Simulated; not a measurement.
**Nudged elastic band of CH4AlClO**

The run: nudged elastic band of CH4AlClO. Method and program: RKS PBE-D4/cc-pVDZ.

Figures and captions count atoms from 1; the log counts them from 0 in places.

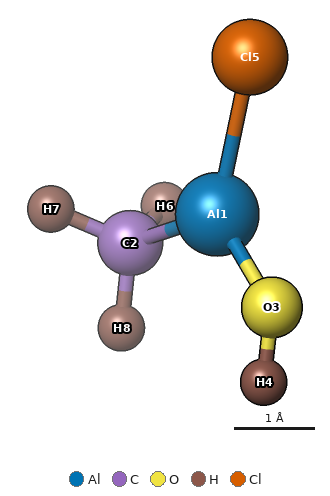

*The input geometry (ball-and-stick view, seen at a tilt; atoms are numbered from 1 in the order of the input). Sticks mark near contacts.*

Bond lengths as drawn: Al–C 1.94 Å, Al–Cl 2.09 Å, Al–O 1.69 Å, C–H 1.09 Å and H–O 0.96 Å.

**Summary**

| quantity | value |
| --- | --- |
| outcome | converged |
| highest image above the start | 2.567 eV |
| highest image above the end | 0.360 eV |
| dipole moment (one image of the band) | 3.45 D |
| hardware | 4 threads of Arm Neoverse V1, 23 GiB of memory available, shared host |
| wall time | 69 s (CPU time 4.1 min) |
| peak memory | 0.43 GiB |

**The input**
```yaml
crystal:
  periodic: [false, false, false]
  atoms:
    - {symbol: Al, position_ang: [-0.502976, 0.637124, -0.072300]}
    - {symbol: C, position_ang: [0.839033, -0.615519, 0.543034]}
    - {symbol: O, position_ang: [-1.432726, 0.463840, -1.472795]}
    - {symbol: H, position_ang: [-1.360266, -0.280624, -2.067142]}
    - {symbol: Cl, position_ang: [-0.895409, 2.377018, 1.025209]}
    - {symbol: H, position_ang: [0.609512, -0.956247, 1.556712]}
    - {symbol: H, position_ang: [1.819253, -0.131888, 0.588156]}
    - {symbol: H, position_ang: [0.923481, -1.493705, -0.100774]}
basis:
  gaussian: {orbitals: cc-pVDZ}
hamiltonian: {xc: pbe, dispersion: d4}
neb:
  images: 5
  climbing: true
  max_iterations: 40
  initial_path: idpp
  f_tol: 0.02
  final_atoms:
    - {symbol: Al, position_ang: [-1.126191, 1.200179, -0.368974]}
    - {symbol: C, position_ang: [0.688424, -0.805707, 0.160460]}
    - {symbol: O, position_ang: [-1.787066, 0.658967, -1.715511]}
    - {symbol: H, position_ang: [-0.012511, -0.743645, -0.687763]}
    - {symbol: Cl, position_ang: [-0.569677, 2.263197, 1.314901]}
    - {symbol: H, position_ang: [0.167965, -0.850536, 1.118444]}
    - {symbol: H, position_ang: [1.405167, 0.017055, 0.159483]}
    - {symbol: H, position_ang: [1.233790, -1.739510, 0.019061]}
```

Launched with:
```bash
dft run in.yaml --threads 4 --pin off --events-out ev --progress --plain --max-ram 9574MiB
```

**Output**
```
Functional definition: PBE
  name "PBE"
  cite "Perdew, Burke & Ernzerhof, Phys. Rev. Lett. 77, 3865 (1996) doi:10.1103/PhysRevLett.77.3865"
  parent pbe
  parameter kappa = 0.804
  parameter beta = 0.06672455060314922
  exchange = pbe_x(kappa = kappa, mu = beta*pi^2/3)
  correlation = pbe_c(beta = beta)
1064 factors; their error is unknown
mean field evaluation 1: about -22246.4007 eV, gradient 8.0e1 eV
mean field evaluation 2: about -22197.4657 eV, gradient 1.6e2 eV
mean field evaluation 4: about -22259.4388 eV, gradient 1.2e1 eV
mean field evaluation 8: about -22259.7889 eV, gradient 5.2e-2 eV
mean field evaluation 16: about -22259.7330 eV, gradient 2.9e-5 eV
mean field -22259.73297498 eV, -818.0300986416 hartree, gradient 2.9e-5 eV, S^2 0.000000; 0 other end points of the search recorded, 0 dependent functions left out
the calculation of the forces begins
reference -22259.73301470 eV, -818.0301001014 hartree; 24, 24 occupied and 60, 60 virtual orbitals, 1064 factors
1064 factors; their error is unknown
mean field evaluation 32: about -22257.5105 eV, gradient 1.2e-3 eV
mean field -22257.51049903 eV, -817.9484241567 hartree, gradient 6.0e-5 eV, S^2 0.000000; 0 other end points of the search recorded, 0 dependent functions left out
[... from here on the field's lines of each further geometry are left out, up to the last ...]
WARN: NEB end point (image 0): max|allowed force component| = 8.371e-1 eV/Å (the criterion of neb.relax_end_points is 1.000e-2). That is over neb.f_tol: it is no minimum, so the barrier can be far off. Relax it first
WARN: NEB end point (image 6): max|allowed force component| = 1.760e0 eV/Å (the criterion of neb.relax_end_points is 1.000e-2). That is over neb.f_tol: it is no minimum, so the barrier can be far off. Relax it first
NEB iter   1: max|band force component| = 4.135e0 eV/Å  barrier→ = 4.5813 eV  barrier← = 2.3734 eV  Δτ_max = 0.2000 Å  (198 SCF iters)
NEB iter   2: max|band force component| = 3.326e0 eV/Å  barrier→ = 3.5548 eV  barrier← = 1.3469 eV  Δτ_max = 0.2000 Å  (160 SCF iters)
NEB iter   3: max|band force component| = 5.834e0 eV/Å  barrier→ = 2.9092 eV  barrier← = 0.7013 eV  Δτ_max = 0.1001 Å  (173 SCF iters)
NEB iter   4: max|band force component| = 3.092e0 eV/Å  barrier→ = 2.6259 eV  barrier← = 0.4180 eV  Δτ_max = 0.2000 Å  (145 SCF iters)
NEB iter   5: max|band force component| = 2.618e0 eV/Å  barrier→ = 2.3287 eV  barrier← = 0.1208 eV  Δτ_max = 0.1005 Å  (156 SCF iters)
NEB iter   6: max|band force component| = 1.194e0 eV/Å  barrier→ = 2.5038 eV  barrier← = 0.2959 eV  Δτ_max = 0.1156 Å  (144 SCF iters)
NEB iter   7: max|band force component| = 6.146e-1 eV/Å  barrier→ = 2.5736 eV  barrier← = 0.3658 eV  CI = image 4  Δτ_max = 0.1262 Å  (148 SCF iters)
NEB iter   8: max|band force component| = 3.110e-1 eV/Å  barrier→ = 2.5692 eV  barrier← = 0.3613 eV  CI = image 4  Δτ_max = 0.0540 Å  (145 SCF iters)
NEB iter   9: max|band force component| = 1.163e-1 eV/Å  barrier→ = 2.5685 eV  barrier← = 0.3606 eV  CI = image 4  Δτ_max = 0.0329 Å  (150 SCF iters)
NEB iter  10: max|band force component| = 4.493e-2 eV/Å  barrier→ = 2.5675 eV  barrier← = 0.3597 eV  CI = image 4  Δτ_max = 0.0068 Å  (150 SCF iters)
the calculation of the forces begins
reference -22257.93524297 eV, -817.9640332088 hartree; 24, 24 occupied and 60, 60 virtual orbitals, 1064 factors
these checks for a lower state are left out or cut short: stability, starts, cluster_reference, orbital_swaps, neighbouring_geometries, increment
1064 factors; their error is unknown
mean field evaluation 832: about -22257.2357 eV, gradient 1.0e-3 eV
mean field -22257.23565757 eV, -817.9383239197 hartree, gradient 1.4e-6 eV, S^2 0.000000; 0 other end points of the search recorded, 0 dependent functions left out
the calculation of the forces begins
reference -22257.23569748 eV, -817.9383253860 hartree; 24, 24 occupied and 60, 60 virtual orbitals, 1064 factors
NEB iter  11: max|band force component| = 1.947e-2 eV/Å  barrier→ = 2.5674 eV  barrier← = 0.3596 eV  CI = image 4  CI's point: of a kind that is not told: the force calls were inconclusive, a negative curvature could not be distinguished from the path's own, the only one lies far off the path, or fixed occupations may fill a level only in part  Δτ_max = 0.0000 Å  (1022 SCF iters)
```

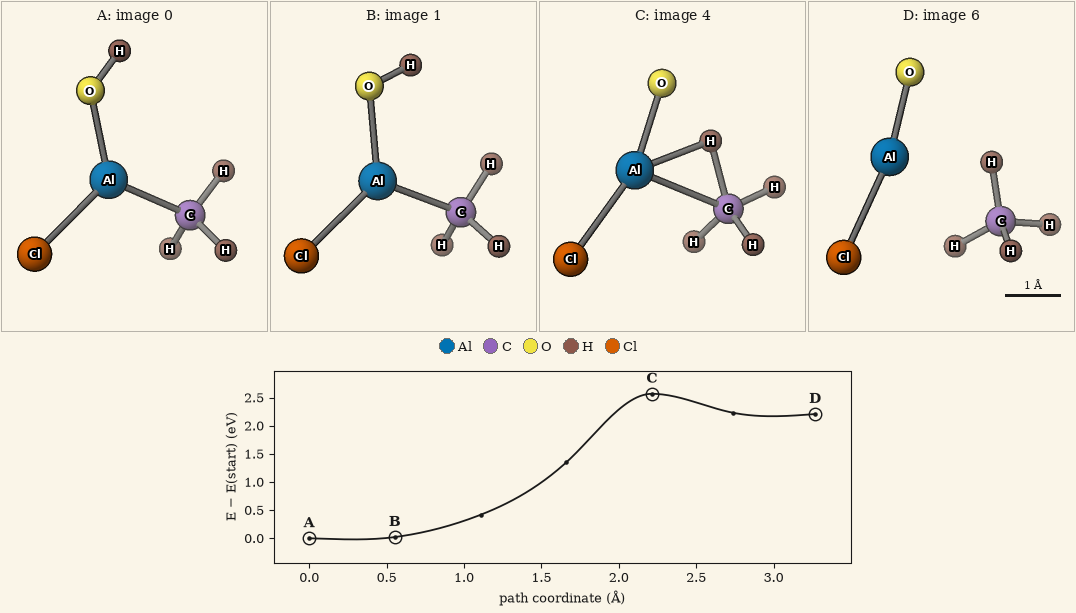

*Images of the last band (counted from 0; ball-and-stick, seen at a tilt) above the energy along the path; the line is a cubic interpolation that uses the forces.*

The highest image is number 4, 2.567 eV above the start and 0.360 eV above the end (the climbing image); the end lies 2.208 eV above the start. The path is 3.27 Å long. The band converged in 11 iterations. The end points carry forces over 0.1 eV/Å, so they aren't fully relaxed minima and the barriers are approximate.

```
Total energy: -22257.30937066 eV, -817.9410328256 hartree
Atom 0 at    -0.690797     1.117551     0.116469 Å, force    -0.003785    -0.003532    -0.010046 eV/Å
Atom 1 at     0.487514    -0.743887    -0.045450 Å, force    -0.010566     0.008665    -0.010999 eV/Å
Atom 2 at    -1.489809     0.718430    -1.305137 Å, force     0.007106     0.003523     0.011857 eV/Å
Atom 3 at    -0.438919    -0.300968    -0.864174 Å, force    -0.001129    -0.001133     0.007797 eV/Å
Atom 4 at    -0.156576     2.228892     1.843152 Å, force    -0.000926    -0.001891    -0.004188 eV/Å
Atom 5 at     0.223921    -1.104398     0.971264 Å, force     0.000823    -0.002069     0.001378 eV/Å
Atom 6 at     1.488248    -0.264600    -0.036957 Å, force     0.003121    -0.003571     0.003515 eV/Å
Atom 7 at     0.576319    -1.651021    -0.679067 Å, force     0.005355     0.000009     0.000686 eV/Å
Dipole moment:     0.512610    -0.312335     0.394042 e Å
```

**The last band as extended XYZ (Å, eV, eV/Å)**
```
8
Properties=species:S:1:pos:R:3:forces:R:3 image=0 energy=-22259.87678
Al   -0.5030    0.6371   -0.0723    0.6758  -0.3165   0.6055
C     0.8390   -0.6155    0.5430   -0.1464   0.1199  -0.0759
O    -1.4327    0.4638   -1.4728   -0.8371   0.5702  -0.5850
H    -1.3603   -0.2806   -2.0671    0.0680  -0.6569  -0.5195
Cl   -0.8954    2.3770    1.0252   -0.1516   0.6173   0.3727
H     0.6095   -0.9562    1.5567   -0.1308  -0.1562   0.5130
H     1.8193   -0.1319    0.5882    0.4854   0.2625   0.0204
H     0.9235   -1.4937   -0.1008    0.0366  -0.4403  -0.3312
8
Properties=species:S:1:pos:R:3:forces:R:3 image=1 energy=-22259.85510
Al   -0.5161    0.7581    0.0202    0.0509  -0.0575   0.0147
C     0.7739   -0.6410    0.4351    0.0672  -0.0167   0.0725
O    -1.4376    0.5051   -1.4440   -0.0468   0.0868   0.0173
H    -1.1130   -0.3472   -1.8023   -0.2031   0.0618  -0.2122
Cl   -0.8004    2.4834    1.2448   -0.0615  -0.0019  -0.0841
H     0.5716   -1.0750    1.4338    0.0872  -0.0385   0.0705
H     1.8032   -0.2307    0.4325    0.0758  -0.0406   0.0747
H     0.7184   -1.4526   -0.3201    0.0303   0.0066   0.0464
8
Properties=species:S:1:pos:R:3:forces:R:3 image=2 energy=-22259.45966
Al   -0.5480    0.8587    0.0676    0.2009  -0.1878   0.0892
C     0.6687   -0.6530    0.2831    0.1708   0.0013   0.2361
O    -1.4141    0.5013   -1.4122   -0.1130   0.2132   0.0437
H    -0.8911   -0.3352   -1.4933   -0.4923   0.0104  -0.6400
Cl   -0.5774    2.4425    1.4934   -0.1658   0.0633  -0.1623
H     0.4544   -1.0985    1.2717    0.2748  -0.1448   0.2008
H     1.6987   -0.2507    0.2647    0.2334  -0.1416   0.2093
H     0.6087   -1.4652   -0.4750   -0.1087   0.1860   0.0231
8
Properties=species:S:1:pos:R:3:forces:R:3 image=3 energy=-22258.52864
Al   -0.6038    0.9772    0.1023    0.6407  -0.5600   0.3120
C     0.5633   -0.6817    0.1135    0.2282   0.2112   0.5164
O    -1.3942    0.5126   -1.3714    0.3507  -0.4215   0.0717
H    -0.6995   -0.2564   -1.1656   -1.4622   0.5024  -1.4585
Cl   -0.3467    2.3451    1.7039   -0.2063   0.1875  -0.0993
H     0.3180   -1.0940    1.1074    0.4272  -0.2228   0.3604
H     1.5783   -0.2476    0.0965    0.3857  -0.1914   0.3437
H     0.5845   -1.5553   -0.5864   -0.3639   0.4946  -0.0464
8
Properties=species:S:1:pos:R:3:forces:R:3 image=4 energy=-22257.30933
Al   -0.6908    1.1176    0.1165   -0.0038  -0.0035  -0.0100
C     0.4875   -0.7439   -0.0454   -0.0106   0.0087  -0.0110
O    -1.4898    0.7184   -1.3051    0.0071   0.0035   0.0119
H    -0.4389   -0.3010   -0.8642   -0.0011  -0.0011   0.0078
Cl   -0.1566    2.2289    1.8432   -0.0009  -0.0019  -0.0042
H     0.2239   -1.1044    0.9713    0.0008  -0.0021   0.0014
H     1.4882   -0.2646   -0.0370    0.0031  -0.0036   0.0035
H     0.5763   -1.6510   -0.6791    0.0054   0.0000   0.0007
8
Properties=species:S:1:pos:R:3:forces:R:3 image=5 energy=-22257.64800
Al   -0.8165    1.3270    0.1445   -0.1922   0.2141  -0.0512
C     0.5024   -0.8673   -0.1371    0.0420  -0.1212  -0.0553
O    -1.6720    1.0498   -1.2399   -0.1847   0.2595  -0.0044
H    -0.3063   -0.3807   -0.7687    0.1854  -0.1479   0.1066
Cl    0.0057    2.1030    1.9361    0.0418  -0.0564   0.0030
H     0.1820   -1.1301    0.8906   -0.0380   0.0228  -0.0315
H     1.4533   -0.3005   -0.1176   -0.0243   0.0099  -0.0271
H     0.6514   -1.8012   -0.7078    0.1701  -0.1808   0.0597
8
Properties=species:S:1:pos:R:3:forces:R:3 image=6 energy=-22257.66890
Al   -0.8820    1.4318    0.1306    0.8357  -0.0940   1.0016
C     0.5143   -0.9270   -0.1581   -0.0140  -0.0042  -0.0219
O    -1.8304    1.3775   -1.1502   -1.3161  -0.0560  -1.7595
H    -0.2712   -0.5285   -0.8205   -0.3370   0.1855  -0.2715
Cl    0.1266    1.9138    1.8700    0.4388   0.2230   0.7689
H     0.1395   -1.1247    0.8475   -0.1969  -0.0861   0.4915
H     1.3838   -0.2693   -0.1133    0.4174   0.3362   0.0171
H     0.8194   -1.8736   -0.6057    0.1721  -0.5044  -0.2261
```

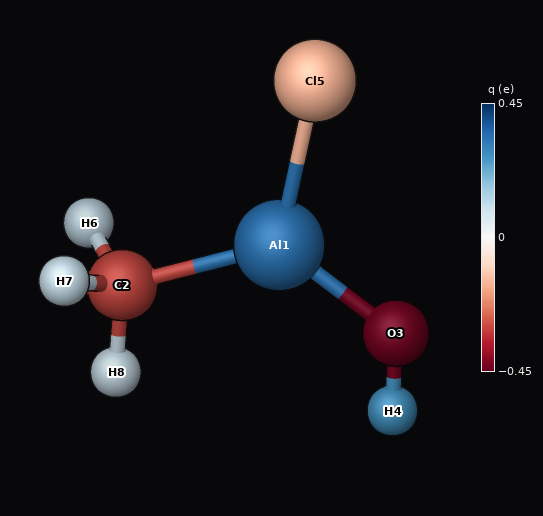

*Mulliken charges, as the colour of each atom (ball-and-stick view, seen at a tilt; atoms are numbered from 1 in the order of the input).*

By element: Al +0.33, C −0.30, O −0.43, H +0.09 to +0.26 and Cl −0.15 e.
